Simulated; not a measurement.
## Single-point calculation, with input and output: YFeCl$_{2}$O$_{3}$ (part 1 of 2)

The run: single-point calculation of YFeCl$_{2}$O$_{3}$ (C2/m, 14 atoms in the cell). Method and program: DFT PBE+U, scalar-relativistic, plane waves, PAW, Ueff = 5.3 eV on Fe d, spin-polarised.

The structure derives from a Materials Project entry. Figures and captions count atoms from 1; the log counts them from 0 in places.

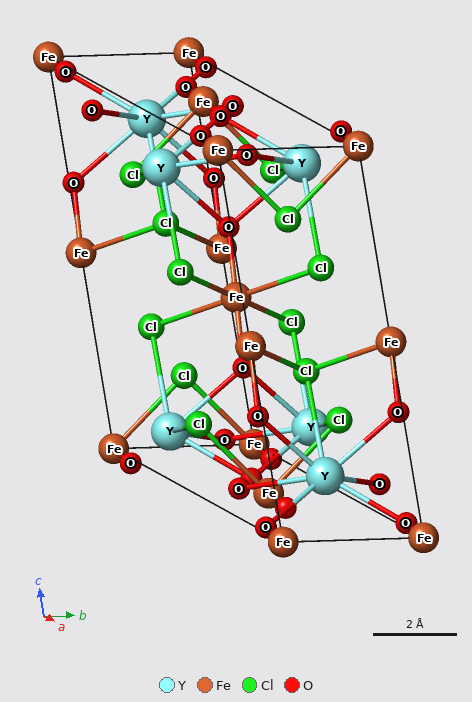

Fig. 1: The structure (ball-and-stick view of the cell 2 times as large as that of the calculation, set on its symmetry axes, seen slightly off an axis).

## The input
```yaml
crystal:
  lattice:
    - [8.857099, -1.740913, 0.0]
    - [8.857099, 1.740913, 0.0]
    - [-6.81736, 0.0, 8.655485]
  atoms:
    - { symbol: "Y", position: [0.614049, 0.614049, 0.864] }
    - { symbol: "Y", position: [0.385951, 0.385951, 0.136] }
    - { symbol: Fe, position: [0.0, 0.0, 0.0], spin: -4.0 }
    - { symbol: Fe, position: [0.0, 0.0, 0.5], spin: -4.0 }
    - { symbol: Cl, position: [0.421776, 0.421776, 0.800232] }
    - { symbol: Cl, position: [0.578224, 0.578224, 0.199768] }
    - { symbol: Cl, position: [0.623841, 0.623841, 0.599115] }
    - { symbol: Cl, position: [0.376159, 0.376159, 0.400885] }
    - { symbol: O, position: [0.02727, 0.02727, 0.68567] }
    - { symbol: O, position: [0.97273, 0.97273, 0.31433] }
    - { symbol: O, position: [0.227862, 0.227862, 0.917809], spin: -1.0 }
    - { symbol: O, position: [0.772138, 0.772138, 0.082191], spin: -1.0 }
    - { symbol: O, position: [0.095454, 0.095454, 0.985396] }
    - { symbol: O, position: [0.904546, 0.904546, 0.014604] }
basis:
  ecutwfc: 420
kpoints:
  mp_grid: { grid: [6, 6, 2] }
hamiltonian:
  xc: pbe
  hubbard: { sites: [{ species: Fe, l: d, u_eff: 5.3 }] }
scf:
  occupations: { method: gaussian, width: 0.1 }
  lower_state_search: "off"
output:
  forces: true
  stress: true
  eigenvalues: true
  populations: true
magnetization:
  spin_polarized: true
```

Machine: 2 threads of Arm Neoverse N1, 60 GiB of memory available, shared host.

Launched with:
```bash
dft run input.yaml --threads 2 --pin off --max-ram 3584MiB --backend cpu --events-out ev --progress --plain --runs-dir out
```

## Log
```
basis.fft_grid_basis auto: the FFT boxes are laid along the combinations [[1, -1, 0], [0, 1, 0], [1, 0, 1]] of the cell's own vectors, 3.482, 9.027 and 9.061 Å long. The dense box has 24×64×64 points. Along the cell's own vectors, as sized, it would have 64×64×75, 3.12 times as many. Of the 4 symmetry operations that the crystal satisfies within crystal.symmetry.tolerance (time reversal apart; of a slab, those that keep its plane) the dense box along the cell's own vectors carries 4, and the one as laid loses 2 of those. basis.fft_grid_basis: typed keeps the cell's own vectors: state it where this run's energies or levels are differenced outside the engine with another run's, or held beside a run that keeps those vectors.
Y: projections on atomic orbitals take those of the free atom [Ar 3d10] 4s2 4p6 4d1 5s2, of charge +0.00 (hamiltonian.pseudopotentials.projection_atoms); the dataset's partial waves leave at most 3.7e-6 of an orbital's norm unspanned inside its sphere
Fe: projections on atomic orbitals take those of the free atom [Ne] 3s2 3p6 3d6 4s2, of charge +0.00 (hamiltonian.pseudopotentials.projection_atoms); the dataset's partial waves leave at most 1.1e-6 of an orbital's norm unspanned inside its sphere
Cl: projections on atomic orbitals take those of the free atom [Ne] 3s2 3p5, of charge +0.00 (hamiltonian.pseudopotentials.projection_atoms); the dataset's partial waves leave at most 2.1e-7 of an orbital's norm unspanned inside its sphere
O: projections on atomic orbitals take those of the free atom [He] 2s2 2p4, of charge +0.00 (hamiltonian.pseudopotentials.projection_atoms); the dataset's partial waves leave at most 1.9e-8 of an orbital's norm unspanned inside its sphere
Engine: dft, aarch64-unknown-linux-gnu
Pseudopotentials: kind: paw
Pseudopotential: Y, paw, valence charge 11, recommended cutoff 420 eV (normal), Y.paw
Pseudopotential: Fe, paw, valence charge 16, recommended cutoff 420 eV (normal), Fe.paw
Pseudopotential: Cl, paw, valence charge 7, recommended cutoff 420 eV (normal), Cl.paw
Pseudopotential: O, paw, valence charge 6, recommended cutoff 420 eV (normal), O.paw
Functional definition: PBE
  parameter kappa = 0.804
  parameter beta = 0.06672455060314922
  exchange = pbe_x(kappa = kappa, mu = beta*pi^2/3)
  correlation = pbe_c(beta = beta)
Crystal: 14 atoms, lattice volume = 266.925 Å³
Basis set: ecut = 420 eV, 5185 PW (Γ), FFT grids on a1−a2, a2, a1+a3, exchange–correlation on 48×128×128 points (8 copies of the dense FFT grid, shifted against one another)
Bands: 78, of which v1, the nominal top of the filled ones, is band 59 counted from 1 (58 counted from 0)
Symmetry: 4 space group operations
Space group: C2/m (ITA 12), of the structure as read, at distance tolerance 6.4e-5 Å
Magnetic group: BNS 12.58 (UNI 65), of the structure as read, at distance tolerance 6.4e-5 Å
k-points: 26 of 72
Non-local potential: Y, projectors of the file, l = 0: 3, l = 1: 2, l = 2: 2, l = 3: 1
Non-local potential: Fe, projectors of the file, l = 0: 3, l = 1: 2, l = 2: 3, l = 3: 1
Non-local potential: Cl, projectors of the file, l = 0: 2, l = 1: 2, l = 2: 2
Non-local potential: O, projectors of the file, l = 0: 2, l = 1: 2, l = 2: 1
PAW form: soft (Blöchl's): semilocal exchange-correlation on the pseudo side does not see the compensation charge
PAW one-centre angular grid: Y, 590 points (default); XC on 64 Gauss nodes
PAW one-centre angular grid: Fe, 590 points (default); XC on 64 Gauss nodes
PAW one-centre angular grid: Cl, 110 points (default); XC on 64 Gauss nodes
PAW one-centre angular grid: O, 110 points (default); XC on 64 Gauss nodes
Initial density: superposition of atomic densities (chi_scale 0.1, normalization cell, long waves kept (reshape's long-wave potential 0.23 eV rms))
Starting moments: Σ|m| = 10 μB on 4 of 14 sites
Initial wavefunctions: pseudopotential atomic-orbital guess
Functional: x = pbe(κ = 0.804, μ = 0.2195149727645171), c = pbe(β = 0.06672455060314922)
SCF iter   1: F=—  HF=-24386.811416 eV  |F-HF|=—  |Δ(HF+E_count)|=         —  Δρ=8.87e-2 (↑8.87e-2 ↓7.29e-2)  dr2=1.09e2  dr2_m=2.39e0  M=-8.822 μB ∫|m|=8.832 μB  β_m=0.30  ethr=3.10e-3  ⟨swp⟩=6.3  Hψ=15470  notcnv=0  defer=96
preconditioner: auto → none  [metal: Δε(μ)=0.001 eV  Ē_g=12.554 eV  σ=0.100 eV  W_gap=0.00  n_scr=64 (ndim 8)  ℏωp=22.5 eV  f_vac=0.174  D(μ)=15.18/eV (n_scr^D=150)  sad-step TF]
SCF iter   2: F=—  HF=-24384.222477 eV  |F-HF|=—  |Δ(HF+E_count)|=    2.59e0  Δρ=6.95e-2 (↑6.95e-2 ↓4.31e-2)  dr2=4.17e1  dr2_m=1.30e0  M=-7.155 μB ∫|m|=9.669 μB  β_m=0.30  ethr=3.10e-3  ⟨swp⟩=3.1  Hψ=8694  notcnv=0  defer=497
SCF iter   3: F=—  HF=-24381.611010 eV  |F-HF|=—  |Δ(HF+E_count)|=    2.61e0  Δρ=3.27e-2 (↑3.27e-2 ↓2.37e-2)  dr2=3.84e0  dr2_m=9.61e-1  M=-9.736 μB ∫|m|=10.474 μB  β_m=1.00  ethr=3.10e-3  ⟨swp⟩=3.1  Hψ=8546  notcnv=0  defer=513
SCF iter   4: F=—  HF=-24381.595896 eV  |F-HF|=—  |Δ(HF+E_count)|=   1.51e-2  Δρ=1.40e-2 (↑1.16e-2 ↓1.40e-2)  dr2=1.41e0  dr2_m=5.22e-2  M=-9.906 μB ∫|m|=10.594 μB  β_m=0.30  ethr=3.10e-3  ⟨swp⟩=2.6  Hψ=7331  notcnv=0  defer=488
SCF iter   5: F=—  HF=-24381.962196 eV  |F-HF|=—  |Δ(HF+E_count)|=   3.66e-1  Δρ=9.46e-3 (↑9.46e-3 ↓9.39e-3)  dr2=1.01e0  dr2_m=3.99e-2  M=-9.915 μB ∫|m|=10.606 μB  β_m=0.30  ethr=1.19e-3  ⟨swp⟩=2.7  Hψ=6520  notcnv=0  defer=485
Mixer restart at iter 5: flushing history
spin-set hold released at iteration 5 (site moments contracting): the magnetisation degrees of freedom join the quasi-Newton model from the next iteration; the mixer history was flushed
SCF iter   6: F=—  HF=-24382.189376 eV  |F-HF|=—  |Δ(HF+E_count)|=   2.27e-1  Δρ=1.16e-2 (↑1.16e-2 ↓1.05e-2)  dr2=1.52e0  dr2_m=7.67e-2  M=-10.006 μB ∫|m|=10.598 μB  β_m=0.24  ethr=8.58e-4  ⟨swp⟩=3.0  Hψ=6401  notcnv=0  defer=485
SCF iter   7: F=—  HF=-24382.078332 eV  |F-HF|=—  |Δ(HF+E_count)|=   1.11e-1  Δρ=5.78e-3 (↑5.78e-3 ↓5.19e-3)  dr2=1.31e-1  dr2_m=2.96e-2  M=-10.000 μB ∫|m|=10.641 μB  β_m=0.27  ethr=8.58e-4  ⟨swp⟩=2.1  Hψ=6195  notcnv=0  defer=483
SCF iter   8: F=—  HF=-24382.200358 eV  |F-HF|=—  |Δ(HF+E_count)|=   1.22e-1  Δρ=5.64e-3 (↑5.64e-3 ↓3.49e-3)  dr2=9.47e-2  dr2_m=2.54e-2  M=-9.999 μB ∫|m|=10.609 μB  β_m=0.21  ethr=1.11e-4  ⟨swp⟩=2.4  Hψ=6742  notcnv=0  defer=462
SCF iter   9: F=—  HF=-24382.258695 eV  |F-HF|=—  |Δ(HF+E_count)|=   5.83e-2  Δρ=2.82e-3 (↑1.56e-3 ↓2.82e-3)  dr2=1.74e-2  dr2_m=8.56e-3  M=-10.000 μB ∫|m|=10.606 μB  β_m=0.27  ethr=8.03e-5  ⟨swp⟩=2.0  Hψ=5644  notcnv=0  defer=462
SCF iter  10: F=—  HF=-24382.274373 eV  |F-HF|=—  |Δ(HF+E_count)|=   1.57e-2  Δρ=2.65e-3 (↑2.65e-3 ↓1.25e-3)  dr2=1.17e-2  dr2_m=8.27e-3  M=-10.000 μB ∫|m|=10.582 μB  β_m=0.35  ethr=1.48e-5  ⟨swp⟩=2.1  Hψ=6418  notcnv=0  defer=465
SCF iter  11: F=—  HF=-24382.276597 eV  |F-HF|=—  |Δ(HF+E_count)|=   2.22e-3  Δρ=1.47e-3 (↑1.40e-3 ↓1.47e-3)  dr2=5.38e-3  dr2_m=3.87e-3  M=-10.000 μB ∫|m|=10.578 μB  β_m=0.40  ethr=9.94e-6  ⟨swp⟩=1.9  Hψ=5421  notcnv=0  defer=465
SCF iter  12: F=—  HF=-24382.279291 eV  |F-HF|=—  |Δ(HF+E_count)|=   2.69e-3  Δρ=1.52e-3 (↑1.52e-3 ↓9.30e-4)  dr2=5.20e-3  dr2_m=2.70e-3  M=-10.000 μB ∫|m|=10.561 μB  β_m=0.35  ethr=4.56e-6  ⟨swp⟩=2.0  Hψ=5779  notcnv=0  defer=465
SCF iter  13: F=—  HF=-24382.281512 eV  |F-HF|=—  |Δ(HF+E_count)|=   2.22e-3  Δρ=4.90e-4 (↑4.85e-4 ↓4.90e-4)  dr2=4.61e-4  dr2_m=4.09e-4  M=-10.000 μB ∫|m|=10.541 μB  β_m=0.57  ethr=4.41e-6  ⟨swp⟩=2.2  Hψ=5963  notcnv=0  defer=465
SCF iter  14: F=—  HF=-24382.282243 eV  |F-HF|=—  |Δ(HF+E_count)|=   7.32e-4  Δρ=4.70e-4 (↑4.70e-4 ↓1.92e-4)  dr2=8.65e-4  dr2_m=1.09e-4  M=-10.000 μB ∫|m|=10.530 μB  β_m=0.57  ethr=3.91e-7  ⟨swp⟩=2.0  Hψ=6588  notcnv=0  defer=465
SCF iter  15: F=—  HF=-24382.282335 eV  |F-HF|=—  |Δ(HF+E_count)|=   9.22e-5  Δρ=1.42e-4 (↑1.42e-4 ↓9.83e-5)  dr2=6.44e-5  dr2_m=1.91e-5  M=-10.000 μB ∫|m|=10.525 μB  β_m=0.62  ethr=3.91e-7  ⟨swp⟩=2.0  Hψ=5818  notcnv=0  defer=465
SCF iter  16: F=—  HF=-24382.282797 eV  |F-HF|=—  |Δ(HF+E_count)|=   4.62e-4  Δρ=1.96e-4 (↑1.96e-4 ↓1.18e-4)  dr2=2.86e-4  dr2_m=1.30e-5  M=-10.000 μB ∫|m|=10.524 μB  β_m=0.52  ethr=5.46e-8  ⟨swp⟩=2.0  Hψ=6678  notcnv=0  defer=465  recentre
SCF iter  17: F=—  HF=-24382.282786 eV  |F-HF|=—  |Δ(HF+E_count)|=   1.13e-5  Δρ=1.24e-4 (↑1.24e-4 ↓6.25e-5)  dr2=8.32e-5  dr2_m=8.58e-6  M=-10.000 μB ∫|m|=10.524 μB  β_m=0.52  ethr=5.46e-8  ⟨swp⟩=2.0  Hψ=6678  notcnv=0  defer=465
SCF iter  18: F=—  HF=-24382.282807 eV  |F-HF|=—  |Δ(HF+E_count)|=   2.09e-5  Δρ=6.44e-5 (↑6.44e-5 ↓3.28e-5)  dr2=1.79e-5  dr2_m=2.79e-6  M=-10.000 μB ∫|m|=10.524 μB  β_m=0.58  ethr=5.46e-8  ⟨swp⟩=2.0  Hψ=5234  notcnv=0  defer=465
SCF iter  19: F=—  HF=-24382.282830 eV  |F-HF|=—  |Δ(HF+E_count)|=   2.34e-5  Δρ=6.17e-5 (↑6.17e-5 ↓3.21e-5)  dr2=2.28e-5  dr2_m=1.28e-6  M=-10.000 μB ∫|m|=10.524 μB  β_m=0.49  ethr=1.51e-8  ⟨swp⟩=2.0  Hψ=6654  notcnv=0  defer=465
SCF iter  20: F=—  HF=-24382.282829 eV  |F-HF|=—  |Δ(HF+E_count)|=   1.18e-6  Δρ=3.31e-5 (↑3.31e-5 ↓1.94e-5)  dr2=6.47e-6  dr2_m=6.82e-7  M=-10.000 μB ∫|m|=10.523 μB  β_m=0.42  ethr=1.51e-8  ⟨swp⟩=2.2  Hψ=5464  notcnv=0  defer=465
SCF iter  21: F=—  HF=-24382.282830 eV  |F-HF|=—  |Δ(HF+E_count)|=   3.22e-7  Δρ=2.31e-5 (↑2.31e-5 ↓1.45e-5)  dr2=3.42e-6  dr2_m=2.37e-7  M=-10.000 μB ∫|m|=10.523 μB  β_m=0.35  ethr=5.48e-9  ⟨swp⟩=2.0  Hψ=5329  notcnv=0  defer=465
SCF iter  22: F=—  HF=-24382.282829 eV  |F-HF|=—  |Δ(HF+E_count)|=   1.73e-7  Δρ=1.20e-5 (↑1.20e-5 ↓7.43e-6)  dr2=2.66e-7  dr2_m=1.78e-7  M=-10.000 μB ∫|m|=10.523 μB  β_m=0.52  ethr=2.90e-9  ⟨swp⟩=2.0  Hψ=5002  notcnv=0  defer=465
SCF iter  23: F=—  HF=-24382.282830 eV  |F-HF|=—  |Δ(HF+E_count)|=   2.39e-7  Δρ=9.59e-6 (↑9.59e-6 ↓4.17e-6)  dr2=2.28e-7  dr2_m=8.81e-8  M=-10.000 μB ∫|m|=10.524 μB  β_m=0.71  ethr=2.26e-10  ⟨swp⟩=2.0  Hψ=6053  notcnv=0  defer=465
SCF iter  24: F=—  HF=-24382.282830 eV  |F-HF|=—  |Δ(HF+E_count)|=   1.13e-7  Δρ=6.60e-6 (↑6.60e-6 ↓3.75e-6)  dr2=2.65e-7  dr2_m=1.78e-8  M=-10.000 μB ∫|m|=10.523 μB  β_m=0.54  ethr=1.93e-10  ⟨swp⟩=2.0  Hψ=5791  notcnv=0  defer=465
SCF iter  25: F=-24382.282830 eV  HF=-24382.282830 eV  |F-HF|=6.83e-8  |Δ(HF+E_count)|=   3.26e-8  Δρ=4.31e-6 (↑4.31e-6 ↓1.52e-6)  dr2=8.19e-8  dr2_m=9.44e-9  M=-10.000 μB ∫|m|=10.524 μB  ethr=8.47e-11  ⟨swp⟩=12.8  Hψ=20139  notcnv=0
SCF 1 converged in 25 iterations: F = -24382.282830 eV  dr2 = 8.19e-8
  greatest PAW one-centre occupation: 1.001 electrons in one spin orbital (limit 2), on the Fe atom at site 3 (counted from 0), in its partial waves of l = 1
```

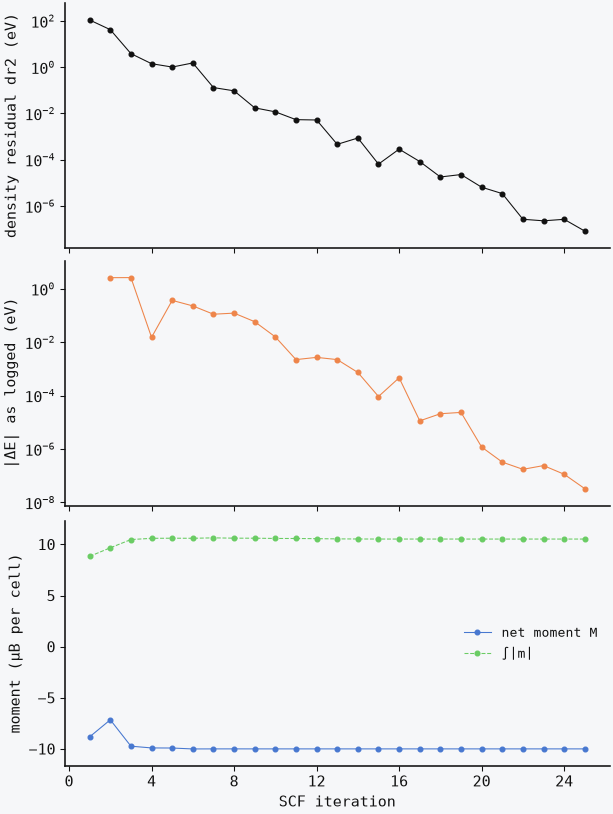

Fig. 2: Convergence of the self-consistent field: density residual dr2, size of the energy change and magnetic moment against the SCF iteration. The residual comes down, with one marked jump up, by a factor of about 4, at step 16. The net moment goes from −8.8 to −10.0 μB per cell, with excursions between −10.0 and −7.2 on the way.

Run time: the PBE+U single point behind this (14 atoms in its input) needed 2.9 min on 2 threads of Arm Neoverse N1. The machine was shared with other jobs. The program was a development build.
